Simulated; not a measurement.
# C₂₂H₂₀OS: one molecule under many settings, part 2 of 2

Gaussian basis; the settings change from run to run. Earlier steps stand in the parts before.

### 4 revPBE0/def2-SVP

This run has coordinates scaled by 1.12, density fitting with def2-universal-jkfit.

Contents of in.yaml:

```yaml
crystal:
  periodic: [false, false, false]
  atoms:
    - {symbol: C, position_ang: [7.070354, 3.563334, -3.030414]}
    - {symbol: C, position_ang: [5.960137, 2.429791, -2.433558]}
    - {symbol: O, position_ang: [5.315641, 2.548940, -1.237767]}
    - {symbol: S, position_ang: [5.696252, 0.864012, -3.680040]}
    - {symbol: C, position_ang: [4.308541, -0.169424, -2.589252]}
    - {symbol: C, position_ang: [2.702322, 0.360745, -2.863552]}
    - {symbol: C, position_ang: [1.529014, -0.500398, -1.949391]}
    - {symbol: C, position_ang: [1.686226, -0.314593, -0.238555]}
    - {symbol: C, position_ang: [0.421931, -1.042892, 0.617559]}
    - {symbol: C, position_ang: [0.620902, -2.489287, 1.211927]}
    - {symbol: C, position_ang: [-0.527170, -3.245487, 1.960962]}
    - {symbol: C, position_ang: [-1.946060, -2.576254, 2.146882]}
    - {symbol: C, position_ang: [-3.153777, -3.321597, 2.908643]}
    - {symbol: C, position_ang: [-4.526590, -2.650344, 3.077995]}
    - {symbol: C, position_ang: [-4.807541, -1.173490, 2.498575]}
    - {symbol: C, position_ang: [-6.211066, -0.460357, 2.657491]}
    - {symbol: C, position_ang: [-6.452964, 0.979329, 2.081586]}
    - {symbol: C, position_ang: [-5.302377, 1.740138, 1.334572]}
    - {symbol: C, position_ang: [-3.879798, 1.072464, 1.147700]}
    - {symbol: C, position_ang: [-2.671408, 1.819037, 0.392038]}
    - {symbol: C, position_ang: [-1.296604, 1.149970, 0.220976]}
    - {symbol: C, position_ang: [-0.996668, -0.330892, 0.787690]}
    - {symbol: C, position_ang: [-2.186690, -1.099978, 1.555115]}
    - {symbol: C, position_ang: [-3.619460, -0.402408, 1.733323]}
    - {symbol: H, position_ang: [8.016493, 3.655080, -2.231004]}
    - {symbol: H, position_ang: [6.520940, 4.675785, -3.077552]}
    - {symbol: H, position_ang: [7.504056, 3.265603, -4.152078]}
    - {symbol: H, position_ang: [4.457674, -1.365933, -2.889775]}
    - {symbol: H, position_ang: [4.636465, -0.014462, -1.401301]}
    - {symbol: H, position_ang: [2.439802, 0.260362, -4.075209]}
    - {symbol: H, position_ang: [2.635997, 1.572232, -2.586258]}
    - {symbol: H, position_ang: [1.570852, -1.713714, -2.230447]}
    - {symbol: H, position_ang: [0.396429, -0.117937, -2.293682]}
    - {symbol: H, position_ang: [2.758907, -0.815077, 0.139283]}
    - {symbol: H, position_ang: [1.768734, 0.896883, 0.032632]}
    - {symbol: H, position_ang: [1.720156, -3.034974, 1.081823]}
    - {symbol: H, position_ang: [-0.331690, -4.375077, 2.415756]}
    - {symbol: H, position_ang: [-2.951384, -4.452754, 3.356917]}
    - {symbol: H, position_ang: [-5.441442, -3.234605, 3.663487]}
    - {symbol: H, position_ang: [-7.118702, -1.055026, 3.243671]}
    - {symbol: H, position_ang: [-7.554534, 1.515748, 2.217629]}
    - {symbol: H, position_ang: [-5.494856, 2.871685, 0.883440]}
    - {symbol: H, position_ang: [-2.867953, 2.953660, -0.049986]}
    - {symbol: H, position_ang: [-0.399092, 1.762137, -0.357885]}
basis:
  gaussian: {orbitals: def2-SVP, fitting: {mean_field: def2-universal-jkfit}}
hamiltonian: {xc: {name: revPBE0}}
scf: {omitted_lower_state_checks: [starts]}
output: {forces: true}
```

Launch:

```bash
> dft run in.yaml --threads 2 --pin off --events-out ev --progress --plain --max-ram 32768MiB --backend cuda --devices 0, --max-vram 18GiB
```

Standard output:

```text
Functional definition: revPBE0
  name "revPBE0"
  cite "Zhang & Yang, Phys. Rev. Lett. 80, 890 (1998) doi:10.1103/PhysRevLett.80.890"
  cite "Adamo & Barone, J. Chem. Phys. 110, 6158 (1999) doi:10.1063/1.478522"
  cite "Perdew, Burke & Ernzerhof, Phys. Rev. Lett. 77, 3865 (1996) doi:10.1103/PhysRevLett.77.3865"
  parameter a = 0.25
  parameter kappa = 1.245
  parameter beta = 0.06672455060314922
  exchange = (1 - a)*pbe_x(kappa = kappa, mu = beta*pi^2/3) + a*exact_x
  correlation = pbe_c(beta = beta)
these checks for a lower state are left out or cut short: starts
2215 factors; integrals over basis functions are off by at most 3.4e-1 eV
mean field evaluation 1: about -35957.3006 eV, gradient 7.1e1 eV
mean field evaluation 2: about -35905.4964 eV, gradient 1.7e2 eV
mean field evaluation 4: about -35970.5508 eV, gradient 8.6e0 eV
mean field evaluation 8: about -35970.7144 eV, gradient 3.5e-1 eV
mean field evaluation 16: about -35970.7189 eV, gradient 1.1e-3 eV
mean field -35970.71887896 eV, -1321.8995369728 hartree, gradient 2.3e-5 eV, S^2 0.000000; 0 other end points of the search recorded, 0 dependent functions left out
the calculation of the forces begins
reference -35970.71895722 eV, -1321.8995398487 hartree; 88, 88 occupied and 352, 352 virtual orbitals, 2215 factors
Total energy: -35970.71895722 eV, -1321.8995398487 hartree
Atom 0 at     7.070354     3.563334    -3.030414 Å, force     0.027257     0.246718     0.268142 eV/Å
Atom 1 at     5.960137     2.429791    -2.433558 Å, force    -2.507300     0.747115     5.012740 eV/Å
Atom 2 at     5.315641     2.548940    -1.237767 Å, force     4.495279    -0.855568    -8.363233 eV/Å
Atom 3 at     5.696252     0.864012    -3.680040 Å, force    -1.518254     1.070826     3.317441 eV/Å
Atom 4 at     4.308541    -0.169424    -2.589252 Å, force    -0.394451    -0.484410     0.855117 eV/Å
Atom 5 at     2.702322     0.360745    -2.863552 Å, force     0.134056     0.466979    -0.169274 eV/Å
Atom 6 at     1.529014    -0.500398    -1.949391 Å, force    -0.348878    -0.388931    -0.140219 eV/Å
Atom 7 at     1.686226    -0.314593    -0.238555 Å, force     0.216425     0.090068     0.200904 eV/Å
Atom 8 at     0.421931    -1.042892     0.617559 Å, force    -1.384090    -1.088287     0.700292 eV/Å
Atom 9 at     0.620902    -2.489287     1.211927 Å, force    -1.813896     0.939567     0.204645 eV/Å
Atom 10 at    -0.527170    -3.245487     1.960962 Å, force    -0.335984     1.927907    -0.753409 eV/Å
Atom 11 at    -1.946060    -2.576254     2.146882 Å, force     0.529975     0.364716    -0.345521 eV/Å
Atom 12 at    -3.153777    -3.321597     2.908643 Å, force    -1.415134     1.858039    -0.362004 eV/Å
Atom 13 at    -4.526590    -2.650344     3.077995 Å, force     2.234010     0.086106    -0.817338 eV/Å
Atom 14 at    -4.807541    -1.173490     2.498575 Å, force    -0.066579     0.619396    -0.264657 eV/Å
Atom 15 at    -6.211066    -0.460357     2.657491 Å, force     1.509749     0.969779    -0.967637 eV/Å
Atom 16 at    -6.452964     0.979329     2.081586 Å, force     2.076486    -0.999720    -0.259095 eV/Å
Atom 17 at    -5.302377     1.740138     1.334572 Å, force     0.318033    -1.888714     0.756042 eV/Å
Atom 18 at    -3.879798     1.072464     1.147700 Å, force    -0.411864    -0.377463     0.329224 eV/Å
Atom 19 at    -2.671408     1.819037     0.392038 Å, force     1.390615    -1.851702     0.378541 eV/Å
Atom 20 at    -1.296604     1.149970     0.220976 Å, force    -2.212759     0.028291     0.772035 eV/Å
Atom 21 at    -0.996668    -0.330892     0.787690 Å, force    -0.029533    -0.464514     0.221280 eV/Å
Atom 22 at    -2.186690    -1.099978     1.555115 Å, force     0.053030    -0.106262     0.033324 eV/Å
Atom 23 at    -3.619460    -0.402408     1.733323 Å, force    -0.135037     0.092174     0.001434 eV/Å
Atom 24 at     8.016493     3.655080    -2.231004 Å, force    -2.574439    -0.356631    -2.067383 eV/Å
Atom 25 at     6.520940     4.675785    -3.077552 Å, force     1.346096    -3.035154     0.149790 eV/Å
Atom 26 at     7.504056     3.265603    -4.152078 Å, force    -1.285210     0.652821     3.044185 eV/Å
Atom 27 at     4.457674    -1.365933    -2.889775 Å, force    -0.345382     3.260208     0.639080 eV/Å
Atom 28 at     4.636465    -0.014462    -1.401301 Å, force    -0.854210    -0.268356    -3.266444 eV/Å
Atom 29 at     2.439802     0.260362    -4.075209 Å, force     0.695253     0.141788     3.244777 eV/Å
Atom 30 at     2.635997     1.572232    -2.586258 Å, force     0.240360    -3.265548    -0.650862 eV/Å
Atom 31 at     1.570852    -1.713714    -2.230447 Å, force    -0.012281     3.215646     0.786721 eV/Å
Atom 32 at     0.396429    -0.117937    -2.293682 Å, force     3.048816    -0.899539     0.931682 eV/Å
Atom 33 at     2.758907    -0.815077     0.139283 Å, force    -2.926041     1.219139    -1.008082 eV/Å
Atom 34 at     1.768734     0.896883     0.032632 Å, force    -0.344693    -3.237885    -0.701506 eV/Å
Atom 35 at     1.720156    -3.034974     1.081823 Å, force    -3.106865     1.530186     0.372627 eV/Å
Atom 36 at    -0.331690    -4.375077     2.415756 Å, force    -0.535716     3.190807    -1.290622 eV/Å
Atom 37 at    -2.951384    -4.452754     3.356917 Å, force    -0.593103     3.196196    -1.258975 eV/Å
Atom 38 at    -5.441442    -3.234605     3.663487 Å, force     2.599909     1.633761    -1.651152 eV/Å
Atom 39 at    -7.118702    -1.055026     3.243671 Å, force     2.555677     1.690222    -1.657607 eV/Å
Atom 40 at    -7.554534     1.515748     2.217629 Å, force     3.121112    -1.520404    -0.385591 eV/Å
Atom 41 at    -5.494856     2.871685     0.883440 Å, force     0.531377    -3.197608     1.279513 eV/Å
Atom 42 at    -2.867953     2.953660    -0.049986 Å, force     0.575628    -3.204761     1.240491 eV/Å
Atom 43 at    -0.399092     1.762137    -0.357885 Å, force    -2.547445    -1.747000     1.640586 eV/Å
Dipole moment:     0.185804     0.022049    -0.322420 e Å
Checks for a lower state left out: starts
```

Wall time 4.4 s (1 × H100 (card shared with other runs) with 2 threads of AMD EPYC 7R13, shared host); peak host memory 1 GiB.

Largest force 9.533 eV/Å, dipole 1.79 D.

### 5 r2SCAN50/def2-SVPD

Set apart from the defaults: charge +1, multiplicity 2, density fitting with def2-universal-jkfit.

Contents of in.yaml:

```yaml
crystal:
  periodic: [false, false, false]
  atoms:
    - {symbol: C, position_ang: [6.312816, 3.181548, -2.705727]}
    - {symbol: C, position_ang: [5.321551, 2.169456, -2.172820]}
    - {symbol: O, position_ang: [4.746108, 2.275839, -1.105149]}
    - {symbol: S, position_ang: [5.085939, 0.771440, -3.285750]}
    - {symbol: C, position_ang: [3.846912, -0.151271, -2.311832]}
    - {symbol: C, position_ang: [2.412787, 0.322094, -2.556743]}
    - {symbol: C, position_ang: [1.365191, -0.446784, -1.740528]}
    - {symbol: C, position_ang: [1.505559, -0.280887, -0.212995]}
    - {symbol: C, position_ang: [0.376724, -0.931153, 0.551392]}
    - {symbol: C, position_ang: [0.554377, -2.222578, 1.082077]}
    - {symbol: C, position_ang: [-0.470688, -2.897757, 1.750859]}
    - {symbol: C, position_ang: [-1.737553, -2.300227, 1.916859]}
    - {symbol: C, position_ang: [-2.815873, -2.965711, 2.597003]}
    - {symbol: C, position_ang: [-4.041598, -2.366379, 2.748210]}
    - {symbol: C, position_ang: [-4.292448, -1.047759, 2.230871]}
    - {symbol: C, position_ang: [-5.545595, -0.411033, 2.372759]}
    - {symbol: C, position_ang: [-5.761575, 0.874401, 1.858559]}
    - {symbol: C, position_ang: [-4.734265, 1.553695, 1.191582]}
    - {symbol: C, position_ang: [-3.464105, 0.957558, 1.024732]}
    - {symbol: C, position_ang: [-2.385186, 1.624141, 0.350034]}
    - {symbol: C, position_ang: [-1.157682, 1.026759, 0.197300]}
    - {symbol: C, position_ang: [-0.889882, -0.295440, 0.703294]}
    - {symbol: C, position_ang: [-1.952402, -0.982123, 1.388495]}
    - {symbol: C, position_ang: [-3.231661, -0.359293, 1.547610]}
    - {symbol: H, position_ang: [7.157583, 3.263464, -1.991968]}
    - {symbol: H, position_ang: [5.822268, 4.174808, -2.747814]}
    - {symbol: H, position_ang: [6.700050, 2.915717, -3.707213]}
    - {symbol: H, position_ang: [3.980066, -1.219583, -2.580156]}
    - {symbol: H, position_ang: [4.139701, -0.012912, -1.251161]}
    - {symbol: H, position_ang: [2.178395, 0.232466, -3.638579]}
    - {symbol: H, position_ang: [2.353569, 1.403779, -2.309159]}
    - {symbol: H, position_ang: [1.402547, -1.530102, -1.991470]}
    - {symbol: H, position_ang: [0.353955, -0.105301, -2.047930]}
    - {symbol: H, position_ang: [2.463310, -0.727748, 0.124360]}
    - {symbol: H, position_ang: [1.579226, 0.800789, 0.029136]}
    - {symbol: H, position_ang: [1.535854, -2.709798, 0.965913]}
    - {symbol: H, position_ang: [-0.296152, -3.906319, 2.156925]}
    - {symbol: H, position_ang: [-2.635164, -3.975673, 2.997247]}
    - {symbol: H, position_ang: [-4.858431, -2.888040, 3.270970]}
    - {symbol: H, position_ang: [-6.355984, -0.941987, 2.896135]}
    - {symbol: H, position_ang: [-6.745119, 1.353346, 1.980026]}
    - {symbol: H, position_ang: [-4.906121, 2.564004, 0.788785]}
    - {symbol: H, position_ang: [-2.560673, 2.637197, -0.044630]}
    - {symbol: H, position_ang: [-0.356332, 1.573337, -0.319540]}
basis:
  gaussian: {orbitals: def2-SVPD, fitting: {mean_field: def2-universal-jkfit}}
total_charge: 1
magnetization: {spin_polarized: true, initial_magnetization: 1}
hamiltonian: {xc: {name: r2SCAN50}}
scf: {omitted_lower_state_checks: [starts]}
output: {forces: true}
```

Same command.

Standard output:

```text
Functional definition: r2SCAN50
  name "r2SCAN50"
  cite "Bursch, Neugebauer, Ehlert & Grimme, J. Chem. Phys. 156, 134105 (2022) doi:10.1063/5.0086040"
  cite "Furness, Kaplan, Ning, Perdew & Sun, J. Phys. Chem. Lett. 11, 8208 (2020) doi:10.1021/acs.jpclett.0c02405"
  cite "Furness, Kaplan, Ning, Perdew & Sun, J. Phys. Chem. Lett. 11, 9248 (2020) doi:10.1021/acs.jpclett.0c03077"
  parent r2scan
  parameter a = 0.5
  parameter k0 = 0.174
  parameter k1 = 0.065
  parameter a1 = 4.9479
  exchange = (1 - a)*r2scan_x(k0 = k0, k1 = k1, a1 = a1) + a*exact_x
  correlation = r2scan_c
these checks for a lower state are left out or cut short: starts
2215 factors; integrals over basis functions are off by at most 2.5e-1 eV
mean field evaluation 1: about -35953.5410 eV, gradient 6.2e1 eV
mean field evaluation 2: about -35890.3322 eV, gradient 1.0e2 eV
mean field evaluation 4: about -35974.9721 eV, gradient 1.1e1 eV
mean field evaluation 8: about -35975.9967 eV, gradient 8.6e-1 eV
mean field evaluation 16: about -35976.0406 eV, gradient 4.9e-2 eV
mean field evaluation 32: about -35976.0409 eV, gradient 4.1e-4 eV
mean field -35976.04093045 eV, -1322.0951187576 hartree, gradient 6.1e-6 eV, S^2 0.883385; 0 other end points of the search recorded, 0 dependent functions left out
the calculation of the forces begins
reference -35976.04095641 eV, -1322.0951197118 hartree; 88, 87 occupied and 562, 563 virtual orbitals, 2215 factors
Total energy: -35976.04095641 eV, -1322.0951197118 hartree
Atom 0 at     6.312816     3.181548    -2.705727 Å, force     0.022250     0.122386     0.125632 eV/Å
Atom 1 at     5.321551     2.169456    -2.172820 Å, force    -0.617460     0.144816     1.202880 eV/Å
Atom 2 at     4.746108     2.275839    -1.105149 Å, force     1.052593    -0.321964    -2.189070 eV/Å
Atom 3 at     5.085939     0.771440    -3.285750 Å, force    -0.470543     0.344457     0.958027 eV/Å
Atom 4 at     3.846912    -0.151271    -2.311832 Å, force     0.159478    -0.133118     0.173186 eV/Å
Atom 5 at     2.412787     0.322094    -2.556743 Å, force     0.102578     0.254408    -0.038330 eV/Å
Atom 6 at     1.365191    -0.446784    -1.740528 Å, force    -0.341304    -0.282952    -0.244436 eV/Å
Atom 7 at     1.505559    -0.280887    -0.212995 Å, force     0.329814     0.155164     0.249494 eV/Å
Atom 8 at     0.376724    -0.931153     0.551392 Å, force     0.520616    -0.355114    -0.187534 eV/Å
Atom 9 at     0.554377    -2.222578     1.082077 Å, force    -0.127516    -0.244933     0.151355 eV/Å
Atom 10 at    -0.470688    -2.897757     1.750859 Å, force     0.823533     0.049286    -0.287531 eV/Å
Atom 11 at    -1.737553    -2.300227     1.916859 Å, force    -1.260461     0.564535     0.168438 eV/Å
Atom 12 at    -2.815873    -2.965711     2.597003 Å, force     1.025964     0.066346    -0.386801 eV/Å
Atom 13 at    -4.041598    -2.366379     2.748210 Å, force    -0.580428     0.813331    -0.171829 eV/Å
Atom 14 at    -4.292448    -1.047759     2.230871 Å, force     1.018907    -0.486612    -0.137929 eV/Å
Atom 15 at    -5.545595    -0.411033     2.372759 Å, force    -0.339449     0.381005    -0.056185 eV/Å
Atom 16 at    -5.761575     0.874401     1.858559 Å, force     0.068269    -0.007496    -0.024885 eV/Å
Atom 17 at    -4.734265     1.553695     1.191582 Å, force    -0.535539     0.012363     0.184063 eV/Å
Atom 18 at    -3.464105     0.957558     1.024732 Å, force     1.039361    -0.544962    -0.108125 eV/Å
Atom 19 at    -2.385186     1.624141     0.350034 Å, force    -0.894370    -0.077771     0.344249 eV/Å
Atom 20 at    -1.157682     1.026759     0.197300 Å, force     0.582436    -0.819249     0.180359 eV/Å
Atom 21 at    -0.889882    -0.295440     0.703294 Å, force    -1.226799     0.668363     0.154931 eV/Å
Atom 22 at    -1.952402    -0.982123     1.388495 Å, force     0.016400    -0.001157    -0.010727 eV/Å
Atom 23 at    -3.231661    -0.359293     1.547610 Å, force    -0.029929     0.032956     0.009313 eV/Å
Atom 24 at     7.157583     3.263464    -1.991968 Å, force    -0.511323    -0.103387    -0.395513 eV/Å
Atom 25 at     5.822268     4.174808    -2.747814 Å, force     0.235813    -0.602288     0.024235 eV/Å
Atom 26 at     6.700050     2.915717    -3.707213 Å, force    -0.254638     0.114652     0.590759 eV/Å
Atom 27 at     3.980066    -1.219583    -2.580156 Å, force    -0.107802     0.624856     0.139083 eV/Å
Atom 28 at     4.139701    -0.012912    -1.251161 Å, force    -0.157731    -0.092355    -0.644947 eV/Å
Atom 29 at     2.178395     0.232466    -3.638579 Å, force     0.082846     0.003258     0.681518 eV/Å
Atom 30 at     2.353569     1.403779    -2.309159 Å, force     0.043668    -0.619094    -0.135827 eV/Å
Atom 31 at     1.402547    -1.530102    -1.991470 Å, force     0.001891     0.622414     0.147120 eV/Å
Atom 32 at     0.353955    -0.105301    -2.047930 Å, force     0.569605    -0.178319     0.148646 eV/Å
Atom 33 at     2.463310    -0.727748     0.124360 Å, force    -0.624516     0.243615    -0.193191 eV/Å
Atom 34 at     1.579226     0.800789     0.029136 Å, force    -0.086472    -0.641194    -0.098062 eV/Å
Atom 35 at     1.535854    -2.709798     0.965913 Å, force    -0.654148     0.313571     0.083334 eV/Å
Atom 36 at    -0.296152    -3.906319     2.156925 Å, force    -0.072632     0.611148    -0.259724 eV/Å
Atom 37 at    -2.635164    -3.975673     2.997247 Å, force    -0.145898     0.618430    -0.231877 eV/Å
Atom 38 at    -4.858431    -2.888040     3.270970 Å, force     0.526194     0.287906    -0.314234 eV/Å
Atom 39 at    -6.355984    -0.941987     2.896135 Å, force     0.473764     0.353421    -0.322855 eV/Å
Atom 40 at    -6.745119     1.353346     1.980026 Å, force     0.632869    -0.307956    -0.078823 eV/Å
Atom 41 at    -4.906121     2.564004     0.788785 Å, force     0.071156    -0.617033     0.260018 eV/Å
Atom 42 at    -2.560673     2.637197    -0.044630 Å, force     0.141057    -0.623236     0.227773 eV/Å
Atom 43 at    -0.356332     1.573337    -0.319540 Å, force    -0.502104    -0.342496     0.314021 eV/Å
Dipole moment:    -1.978712    -0.590343     0.856310 e Å
Checks for a lower state left out: starts
```

Wall time 26 s (1 × H100 (card shared with other runs) with 2 threads of AMD EPYC 7R13, shared host); peak host memory 1.5 GiB.

Largest force 2.450 eV/Å, ⟨S²⟩ 0.883. The spin excess of 0.13 shows a contaminated determinant.

### 6 The runs in one table

| level | charge | multiplicity | geometry | functions | energy (eV) | time |
| --- | --- | --- | --- | --- | --- | --- |
| rPW86-PBE/STO-3G | 0 | 1 | relaxed | 144 | -35660.131 | 22 s |
| r2SCAN0/def2-mTZVPP | 0 | 3 | relaxed | 569 | -36011.437 | 80 s |
| revPBE0/def2-SVP | 0 | 1 | scaled | 440 | -35970.719 | 4.4 s |
| r2SCAN50/def2-SVPD | 1 | 2 | relaxed | 650 | -35976.041 | 26 s |

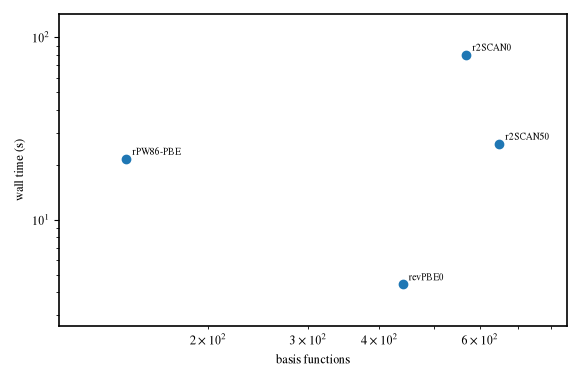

Wall time against the number of basis functions (shared host).

### 7 Outcome

The summary covers parts 1 to 2.

| quantity | value |
| --- | --- |
| runs | 4 |
| quickest | revPBE0/def2-SVP, 4.4 s |
| slowest | r2SCAN0/def2-mTZVPP, 80 s |

**Reading.** The runs differ in state or geometry as well as level, so their energies can't be set against each other. r2SCAN0/def2-mTZVPP took 18 times as long as revPBE0/def2-SVP. The jobs differ in tasks and options as well as level. At the PBE-D4/def2-SVP geometry and in the same state, runs without warnings or point charges leave forces up to 4.61 eV/Å (rPW86-PBE/STO-3G), against 9.5 eV/Å where the atoms were moved.
